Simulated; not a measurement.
## ZnAg: elastic-constant calculation

ZnAg (2 atoms in the cell), computed with DFT, PBEsol, PAW with the program's default frozen-core files, scalar-relativistic; elastic constants from stresses of strained cells, no spin polarisation.

The structure derives from an entry of the Crystallography Open Database. It belongs to a series of runs on one base structure; here: under 2 GPa. Figures and captions count atoms from 1; the log counts them from 0 in places.

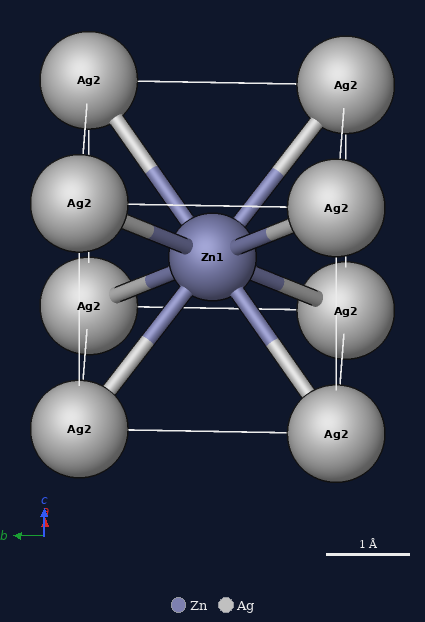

*The structure as given in the input (ball-and-stick view of the cell of the calculation, seen at an oblique angle; atoms are numbered from 1 in the order of the input).*

**The input**
```yaml
crystal:
  lattice:
    - [3.10004704724, 0.0, 0.0]
    - [0.0, 3.10004704724, 0.0]
    - [0.0, 0.0, 3.10004704724]
  atoms:
    - { symbol: Zn, position: [0.5, 0.5, 0.5] }
    - { symbol: Ag, position: [0.0, 0.0, 0.0] }
kpoints:
  mp_grid: { grid: [16, 16, 16] }
scf:
  occupations: { method: fermi_dirac, width: 0.05 }
hamiltonian:
  xc: pbesol
  pseudopotentials: { kind: paw }
elastic:
  mode: relaxed_ion
  stencil: two_point
  amplitude: 0.005
```

Run on 1 thread of Intel Xeon (Sapphire Rapids), 64 GiB of memory available, shared host.

Command:
```bash
dft run input.yaml --threads 1 --pin off --max-ram 3072MiB --backend cpu --events-out ev --progress --plain --runs-dir out
```

**The program's output**
```
Engine: dft, x86_64-unknown-linux-gnu
Pseudopotentials: kind: paw
Pseudopotential: Zn, paw, valence charge 12, recommended cutoff 420 eV (normal), Zn.paw
Pseudopotential: Ag, paw, valence charge 19, recommended cutoff 420 eV (normal), Ag.paw
Functional definition: PBEsol
  exchange = pbesol_x
  correlation = pbesol_c
Crystal: 2 atoms, lattice volume = 29.792 Å³
Basis set: ecut = 420 eV, 587 PW (Γ), exchange–correlation on 48×48×48 points (8 copies of the dense FFT grid, shifted against one another)
Bands: 20, of which v1, the nominal top of the filled ones, is band 16 counted from 1 (15 counted from 0)
Symmetry: 48 space group operations
Space group: Pm-3m (ITA 221), of the structure as read, at distance tolerance 3.1e-5 Å
k-points: 165 of 4096
Non-local potential: Zn, projectors of the file, l = 0: 2, l = 1: 2, l = 2: 3, l = 3: 1
Non-local potential: Ag, projectors of the file, l = 0: 3, l = 1: 2, l = 2: 2, l = 3: 1
PAW form: soft (Blöchl's): semilocal exchange-correlation on the pseudo side does not see the compensation charge
PAW frozen core: Zn, regenerated for the run's functional, and the local potential with it (the file was generated under x = pbe(κ = 0.804, μ = 0.2195149727645171), c = pbe(β = 0.06672455060314922))
PAW frozen core: Ag, regenerated for the run's functional, and the local potential with it (the file was generated under x = pbe(κ = 0.804, μ = 0.2195149727645171), c = pbe(β = 0.06672455060314922))
PAW one-centre angular grid: Zn, 590 points (default); XC on 64 Gauss nodes
PAW one-centre angular grid: Ag, 590 points (default); XC on 64 Gauss nodes
Initial density: superposition of atomic densities (neutral atoms: chi_scale 0, normalization atom), corrected by the library's trained network
Initial wavefunctions: pseudopotential atomic-orbital guess
Functional: x = pbesol(κ = 0.804, μ = 0.12345679012345678), c = pbesol(β = 0.046)
SCF iter   1: F=—  HF=-10803.286356 eV  |F-HF|=—  |Δ(HF+E_count)|=         —  Δρ=8.41e-3  dr2=1.78e-2  ethr=1.77e-3  ⟨swp⟩=5.5  Hψ=13966  notcnv=0
preconditioner: auto → none  [metal: Δε(μ)=0.055 eV  Ē_g=13.105 eV  σ=0.050 eV  W_gap=0.26  n_scr=6 (ndim 8)  ℏωp=32.6 eV  f_vac=0.000  D(μ)=0.60/eV (n_scr^D=0)  sad-step TF]
SCF iter   2: F=—  HF=-10803.282208 eV  |F-HF|=—  |Δ(HF+E_count)|=   4.15e-3  Δρ=1.87e-3  dr2=9.36e-4  ethr=5.74e-5  ⟨swp⟩=2.9  Hψ=7603  notcnv=0  defer=48
SCF iter   3: F=—  HF=-10803.282050 eV  |F-HF|=—  |Δ(HF+E_count)|=   1.58e-4  Δρ=1.71e-3  dr2=5.03e-4  ethr=3.02e-6  ⟨swp⟩=2.0  Hψ=5141  notcnv=0  defer=48
SCF iter   4: F=—  HF=-10803.281923 eV  |F-HF|=—  |Δ(HF+E_count)|=   1.27e-4  Δρ=3.86e-4  dr2=1.29e-5  ethr=1.62e-6  ⟨swp⟩=2.0  Hψ=5042  notcnv=0  defer=48
SCF iter   5: F=—  HF=-10803.281928 eV  |F-HF|=—  |Δ(HF+E_count)|=   4.46e-6  Δρ=1.45e-4  dr2=1.63e-6  ethr=4.16e-8  ⟨swp⟩=2.0  Hψ=5328  notcnv=0  defer=48
SCF iter   6: F=—  HF=-10803.281925 eV  |F-HF|=—  |Δ(HF+E_count)|=   3.24e-6  Δρ=2.62e-5  dr2=5.69e-8  ethr=5.26e-9  ⟨swp⟩=2.0  Hψ=5552  notcnv=0  defer=48
SCF iter   7: F=—  HF=-10803.281925 eV  |F-HF|=—  |Δ(HF+E_count)|=   2.91e-8  Δρ=2.56e-6  dr2=4.36e-10  ethr=1.84e-10  ⟨swp⟩=2.0  Hψ=5773  notcnv=0  defer=48
SCF iter   8: F=—  HF=-10803.281925 eV  |F-HF|=—  |Δ(HF+E_count)|=  9.09e-11  Δρ=1.95e-7  dr2=7.30e-12  ethr=1.41e-12  ⟨swp⟩=2.2  Hψ=5056  notcnv=0  defer=48
SCF iter   9: F=-10803.281925 eV  HF=-10803.281925 eV  |F-HF|=1.82e-12  |Δ(HF+E_count)|=  1.82e-12  Δρ=1.43e-8  dr2=4.22e-14  ethr=1.00e-12  ⟨swp⟩=4.3  Hψ=14148  notcnv=0
SCF 1 converged in 9 iterations: F = -10803.281925 eV  dr2 = 4.22e-14
  greatest PAW one-centre occupation: 1.001 electrons in one spin orbital (limit 2), on the Ag atom at site 1 (counted from 0), in its partial waves of l = 0
Crystal: 2 atoms, lattice volume = 29.643 Å³
Symmetry: 16 space group operations
k-points: 405 of 4096
Initial density: handed on by an earlier stage of this run
Initial wavefunctions: those handed on with the density
iter 1 solved again at ethr=5.77e-7 eV; its pass at ethr=3.10e-3 eV (dr2=1.79e-4 eV) is discarded
SCF iter   1: F=—  HF=-10803.279821 eV  |F-HF|=—  |Δ(HF+E_count)|=         —  Δρ=6.80e-4  dr2=1.64e-4  ethr=5.77e-7  ⟨swp⟩=2.0  Hψ=42286  notcnv=0  defer=91
preconditioner: auto → none  [metal: Δε(μ)=0.040 eV  Ē_g=13.198 eV  σ=0.050 eV  W_gap=0.20  n_scr=6 (ndim 8)  ℏωp=32.7 eV  f_vac=0.000  D(μ)=0.60/eV (n_scr^D=0)]
SCF iter   2: F=—  HF=-10803.279798 eV  |F-HF|=—  |Δ(HF+E_count)|=   2.27e-5  Δρ=5.44e-4  dr2=6.71e-5  ethr=5.30e-7  ⟨swp⟩=2.0  Hψ=13481  notcnv=0  defer=91
SCF iter   3: F=—  HF=-10803.279778 eV  |F-HF|=—  |Δ(HF+E_count)|=   2.01e-5  Δρ=1.27e-4  dr2=2.56e-6  ethr=2.16e-7  ⟨swp⟩=2.0  Hψ=10595  notcnv=0  defer=91
SCF iter   4: F=—  HF=-10803.279776 eV  |F-HF|=—  |Δ(HF+E_count)|=   1.21e-6  Δρ=7.22e-5  dr2=8.87e-7  ethr=8.25e-9  ⟨swp⟩=2.0  Hψ=12636  notcnv=0  defer=91
SCF iter   5: F=—  HF=-10803.279776 eV  |F-HF|=—  |Δ(HF+E_count)|=   3.29e-7  Δρ=9.61e-6  dr2=9.97e-9  ethr=2.86e-9  ⟨swp⟩=2.0  Hψ=10915  notcnv=0  defer=91
SCF iter   6: F=—  HF=-10803.279776 eV  |F-HF|=—  |Δ(HF+E_count)|=   3.16e-9  Δρ=1.57e-6  dr2=3.33e-10  ethr=3.21e-11  ⟨swp⟩=2.6  Hψ=13747  notcnv=0  defer=91
SCF iter   7: F=—  HF=-10803.279776 eV  |F-HF|=—  |Δ(HF+E_count)|=  3.64e-11  Δρ=1.21e-7  dr2=2.52e-12  ethr=1.07e-12  ⟨swp⟩=2.2  Hψ=10865  notcnv=0  defer=91
SCF iter   8: F=-10803.279776 eV  HF=-10803.279776 eV  |F-HF|=1.82e-12  |Δ(HF+E_count)|=  1.82e-12  Δρ=8.64e-9  dr2=6.41e-15  ethr=1.00e-12  ⟨swp⟩=3.0  Hψ=32962  notcnv=0
SCF 2 converged in 8 iterations: F = -10803.279776 eV  dr2 = 6.41e-15
Crystal: 2 atoms, lattice volume = 29.941 Å³
Basis set: ecut = 420 eV, 595 PW (Γ), exchange–correlation on 48×48×48 points (8 copies of the dense FFT grid, shifted against one another)
iter 1 solved again at ethr=8.84e-10 eV; its pass at ethr=3.10e-3 eV (dr2=2.74e-7 eV) is discarded
SCF iter   1: F=—  HF=-10803.283469 eV  |F-HF|=—  |Δ(HF+E_count)|=         —  Δρ=2.03e-4  dr2=2.74e-7  ethr=8.84e-10  ⟨swp⟩=2.2  Hψ=41502  notcnv=0  defer=87
preconditioner: auto → none  [metal: Δε(μ)=0.023 eV  Ē_g=13.120 eV  σ=0.050 eV  W_gap=0.12  n_scr=6 (ndim 8)  ℏωp=32.5 eV  f_vac=0.000  D(μ)=0.62/eV (n_scr^D=0)]
SCF iter   2: F=—  HF=-10803.283474 eV  |F-HF|=—  |Δ(HF+E_count)|=   4.99e-6  Δρ=1.01e-4  dr2=6.81e-8  ethr=8.84e-10  ⟨swp⟩=1.0  Hψ=8005  notcnv=0  defer=87
SCF iter   3: F=—  HF=-10803.283476 eV  |F-HF|=—  |Δ(HF+E_count)|=   1.26e-6  Δρ=6.26e-6  dr2=6.34e-9  ethr=2.20e-10  ⟨swp⟩=2.3  Hψ=9884  notcnv=0  defer=87
SCF iter   4: F=—  HF=-10803.283476 eV  |F-HF|=—  |Δ(HF+E_count)|=   3.04e-9  Δρ=5.63e-7  dr2=5.59e-11  ethr=2.04e-11  ⟨swp⟩=2.0  Hψ=12224  notcnv=0  defer=87
SCF iter   5: F=—  HF=-10803.283476 eV  |F-HF|=—  |Δ(HF+E_count)|=  7.28e-12  Δρ=4.05e-7  dr2=3.64e-11  ethr=1.80e-13 (applied; sched 1.00e-12)  ⟨swp⟩=2.3  Hψ=13961  notcnv=0  defer=91
SCF iter   6: F=—  HF=-10803.283476 eV  |F-HF|=—  |Δ(HF+E_count)|=  5.46e-12  Δρ=5.03e-8  dr2=2.23e-13  ethr=1.17e-13 (applied; sched 1.00e-12)  ⟨swp⟩=2.8  Hψ=13628  notcnv=0  defer=92
SCF iter   7: F=-10803.283476 eV  HF=-10803.283476 eV  |F-HF|=1.82e-12  |Δ(HF+E_count)|=  1.82e-12  Δρ=1.41e-8  dr2=2.24e-14  ethr=1.00e-12  ⟨swp⟩=4.0  Hψ=27874  notcnv=0
SCF 3 converged in 7 iterations: F = -10803.283476 eV  dr2 = 2.24e-14
Symmetry: 8 space group operations
k-points: 657 of 4096
iter 1 solved again at ethr=8.39e-8 eV; its pass at ethr=3.10e-3 eV (dr2=2.60e-5 eV) is discarded
SCF iter   1: F=—  HF=-10803.281796 eV  |F-HF|=—  |Δ(HF+E_count)|=         —  Δρ=2.13e-4  dr2=4.58e-6  ethr=8.39e-8  ⟨swp⟩=2.2  Hψ=67545  notcnv=0  defer=149
preconditioner: auto → none  [metal: Δε(μ)=0.021 eV  Ē_g=13.158 eV  σ=0.050 eV  W_gap=0.10  n_scr=6 (ndim 8)  ℏωp=32.6 eV  f_vac=0.000  D(μ)=0.61/eV (n_scr^D=0)]
SCF iter   2: F=—  HF=-10803.281794 eV  |F-HF|=—  |Δ(HF+E_count)|=   2.37e-6  Δρ=9.35e-5  dr2=8.20e-7  ethr=1.48e-8  ⟨swp⟩=1.7  Hψ=18937  notcnv=0  defer=149
SCF iter   3: F=—  HF=-10803.281794 eV  |F-HF|=—  |Δ(HF+E_count)|=   3.82e-8  Δρ=8.98e-6  dr2=1.30e-8  ethr=2.65e-9  ⟨swp⟩=2.2  Hψ=20582  notcnv=0  defer=149
SCF iter   4: F=—  HF=-10803.281794 eV  |F-HF|=—  |Δ(HF+E_count)|=   7.61e-9  Δρ=1.00e-5  dr2=2.80e-8  ethr=4.19e-11  ⟨swp⟩=2.0  Hψ=23176  notcnv=0  defer=149
SCF iter   5: F=—  HF=-10803.281794 eV  |F-HF|=—  |Δ(HF+E_count)|=   8.39e-9  Δρ=5.53e-7  dr2=4.57e-11  ethr=4.19e-11  ⟨swp⟩=2.0  Hψ=20482  notcnv=0  defer=149
SCF iter   6: F=—  HF=-10803.281794 eV  |F-HF|=—  |Δ(HF+E_count)|=  1.09e-11  Δρ=2.65e-7  dr2=1.07e-11  ethr=1.47e-13 (applied; sched 1.00e-12)  ⟨swp⟩=2.0  Hψ=23182  notcnv=0  defer=156
SCF iter   7: F=—  HF=-10803.281794 eV  |F-HF|=—  |Δ(HF+E_count)|=  3.64e-12  Δρ=7.31e-8  dr2=6.96e-13  ethr=3.44e-14 (applied; sched 1.00e-12)  ⟨swp⟩=2.6  Hψ=19775  notcnv=0  defer=157
SCF iter   8: F=-10803.281794 eV  HF=-10803.281794 eV  |F-HF|=3.64e-12  |Δ(HF+E_count)|=    0.00e0  Δρ=1.36e-8  dr2=2.48e-14  ethr=1.00e-12  ⟨swp⟩=4.0  Hψ=44754  notcnv=0
SCF 4 converged in 8 iterations: F = -10803.281794 eV  dr2 = 2.48e-14
iter 1 solved again at ethr=2.67e-10 eV; its pass at ethr=3.10e-3 eV (dr2=8.27e-8 eV) is discarded
SCF iter   1: F=—  HF=-10803.281791 eV  |F-HF|=—  |Δ(HF+E_count)|=         —  Δρ=1.12e-4  dr2=8.27e-8  ethr=2.67e-10  ⟨swp⟩=2.3  Hψ=67381  notcnv=0  defer=140
preconditioner: auto → none  [metal: Δε(μ)=0.021 eV  Ē_g=13.158 eV  σ=0.050 eV  W_gap=0.11  n_scr=6 (ndim 8)  ℏωp=32.6 eV  f_vac=0.000  D(μ)=0.61/eV (n_scr^D=0)]
SCF iter   2: F=—  HF=-10803.281793 eV  |F-HF|=—  |Δ(HF+E_count)|=   2.26e-6  Δρ=5.58e-5  dr2=2.04e-8  ethr=2.67e-10  ⟨swp⟩=1.0  Hψ=12983  notcnv=0  defer=140
SCF iter   3: F=—  HF=-10803.281794 eV  |F-HF|=—  |Δ(HF+E_count)|=   3.93e-7  Δρ=4.34e-6  dr2=5.19e-9  ethr=6.58e-11  ⟨swp⟩=2.5  Hψ=17616  notcnv=0  defer=140
SCF iter   4: F=—  HF=-10803.281794 eV  |F-HF|=—  |Δ(HF+E_count)|=   1.33e-9  Δρ=5.73e-7  dr2=2.66e-11  ethr=1.67e-11  ⟨swp⟩=2.8  Hψ=21893  notcnv=0  defer=140
SCF iter   5: F=—  HF=-10803.281794 eV  |F-HF|=—  |Δ(HF+E_count)|=  2.36e-11  Δρ=1.77e-7  dr2=3.99e-12  ethr=8.57e-14 (applied; sched 1.00e-12)  ⟨swp⟩=2.0  Hψ=20700  notcnv=0  defer=153
SCF iter   6: F=-10803.281794 eV  HF=-10803.281794 eV  |F-HF|=3.64e-12  |Δ(HF+E_count)|=  1.82e-12  Δρ=3.78e-8  dr2=9.50e-14  ethr=1.00e-12  ⟨swp⟩=3.1  Hψ=54512  notcnv=0
SCF 5 converged in 6 iterations: F = -10803.281794 eV  dr2 = 9.50e-14
SCF converged after 9 iterations
Free energy (F): -10803.281925 eV
Harris-Foulkes:  -10803.281925 eV  (|F-HF|=1.82e-12)
Internal energy: -10803.277073 eV  (E = F + TS)
E sigma→0 (E₀):  -10803.279499 eV
Entropy (-TS):   -0.004851 eV (-2.426 meV/atom)
Fermi energy:    15.938392 eV
--- Per-component energies (eV) ---
  E_band       = -168.016746
  E_kinetic    = 659.396737
  E_local      = -3645.062546  (includes V_loc(G=0)·N_el)
  E_nonlocal   = 694.430194
  E_hartree    = 1607.309642
  E_xc         = -320.925569
  E_vxc        = -288.948554  (∫ρ·V_xc dr)
  E_paw        = -5622.508566  (= ΣΔE_a)
  E_vpaw       = -802.451750  (= ΣTr[D̂ρ^β])
  E_aug_tail   = -0.000128  (compensation charges beyond the density's cutoff)
  E_ewald      = -4177.036931
  E_core_change = 1.120094  (= ΣΔE_core)
  E_smearing   = -0.004851  (= −TS)
  E_closure    = -0.000000  (closes the sum)
  Σ components = -10803.281925   (vs F -10803.281925, Δ=0.00e0)
--- Forces (eV/Å), atoms counted from 1 ---
  atom   1  Zn     0.00000000     0.00000000    -0.00000000
  atom   2  Ag    -0.00000000    -0.00000000    -0.00000000
  max |Σ_I F_I| component: 1.63e-29 eV/Å
--- Stress (GPa, compression-positive) ---
        1.987737       0.000000       0.000000
        0.000000       1.987737       0.000000
        0.000000       0.000000       1.987737
  P = ⅓ Tr σ = 1.9877 GPa (19.877 kbar)
--- Band table (eV; the first three rows and the last of 165) ---
  k-point 0: bands = ["-76.7674", "-40.2425", "-40.2425", "-40.2425", "6.0193", "7.8356", "7.8356", "8.5422", "8.5422", "8.5422", "10.3405", "10.3405", "11.5631", "11.5631", "11.5631", "21.3582", "21.3582", "21.3582", "26.9540", "27.3352"]
  k-point 1: bands = ["-76.7674", "-40.2439", "-40.2424", "-40.2424", "6.0868", "7.8503", "7.8558", "8.5412", "8.5412", "8.5482", "10.3290", "10.3558", "11.5236", "11.5236", "11.5569", "20.8050", "21.4752", "21.4752", "27.0875", "27.3241"]
  k-point 2: bands = ["-76.7672", "-40.2481", "-40.2421", "-40.2421", "6.2870", "7.8932", "7.9140", "8.5385", "8.5385", "8.5657", "10.2955", "10.4001", "11.4138", "11.4138", "11.5393", "19.5820", "21.8176", "21.8176", "27.1533", "27.2900"]
  k-point 164: bands = ["-76.7615", "-40.2736", "-40.2736", "-40.2736", "8.2462", "8.2462", "8.2462", "8.9006", "8.9006", "9.4412", "9.4412", "9.4412", "11.9768", "11.9768", "17.8107", "20.1097", "20.1097", "20.1097", "20.8719", "20.8719"]
--- Elastic constants: 2 strain directions × 2 members + reference (group order 48) ---
  dense FFT box of the reference and of every strained cell: 24×24×24
  strains applied: 11, 23; error gains: componentwise 1.00 (the most a stress slope's error grows in a printed constant), spectral 1.73 (1 for all six strains in a standard setting)
  C = ∂σ_k/∂η_j (tension-positive GPa; Voigt order 11 22 33 23 13 12):
       128.401    124.735    124.735     -0.000     -0.000     -0.000
       124.735    128.401    124.735     -0.000     -0.000     -0.000
       124.735    124.735    128.401     -0.000     -0.000     -0.000
         0.000      0.000     -0.000     55.413      0.000     -0.000
         0.000     -0.000     -0.000      0.000     55.413      0.000
        -0.000      0.000      0.000      0.000     -0.000     55.413
  reference stress σ⁰ (GPa):     -1.988     -1.988     -1.988     -0.000     -0.000     -0.000
  C* (energy form; C + prestress term) asymmetry max|C*_kj − C*_jk| = 5.684e-14 GPa — a small one proves nothing (zero by symmetry where the batch's group is 432, −43m or m−3m); a large one is finite-difference/SCF noise where every solve meets its electron count
  moduli (Voigt/Reuss/Hill, GPa): K = 125.96/125.96/125.96   G = 33.98/4.37/19.17   E = 54.74   ν = 0.428
  mechanically stable: yes (min eigenvalue of sym C = 3.67 GPa)
  strain η (Voigt 11):  stress-route row diagonal C_11 = 128.40 GPa, energy-path curvature d²(F+E_count+ΔE)/dδ²/Ω₀ = 128.66 GPa
         δ    σ_11 (GPa)             F (eV)   n_scf  n_hpsi   n_pw
    -5.000e-3      -2.6313      -10803.2797762       8  153967    596   relax 0 steps, max|allowed force component| 1.26e-29 eV/Å
     5.000e-3      -1.3473      -10803.2834757       7  133560    624   relax 0 steps, max|allowed force component| 4.73e-30 eV/Å
  strain η (Voigt 23):  stress-route row diagonal C_44 = 55.41 GPa, energy-path curvature d²(F+E_count+ΔE)/dδ²/Ω₀ = 56.40 GPa
         δ    σ_23 (GPa)             F (eV)   n_scf  n_hpsi   n_pw
    -5.000e-3      -0.2771      -10803.2817937       8  248947    612   relax 0 steps, max|allowed force component| 1.58e-30 eV/Å
     5.000e-3       0.2771      -10803.2817937       6  205603    612   relax 0 steps, max|allowed force component| 5.52e-30 eV/Å
```

**Key numbers**

```csv
quantity,value
outcome,converged
space group (tolerance 0.01 Å),Pm-3m (221)
electrons treated,31
free energy,−10803.2819 eV
Fermi energy,15.938 eV
pressure,1.99 GPa
largest force (length of the vector),under 0.001 eV/Å
wall time,48 s
peak memory,0.67 GiB
```
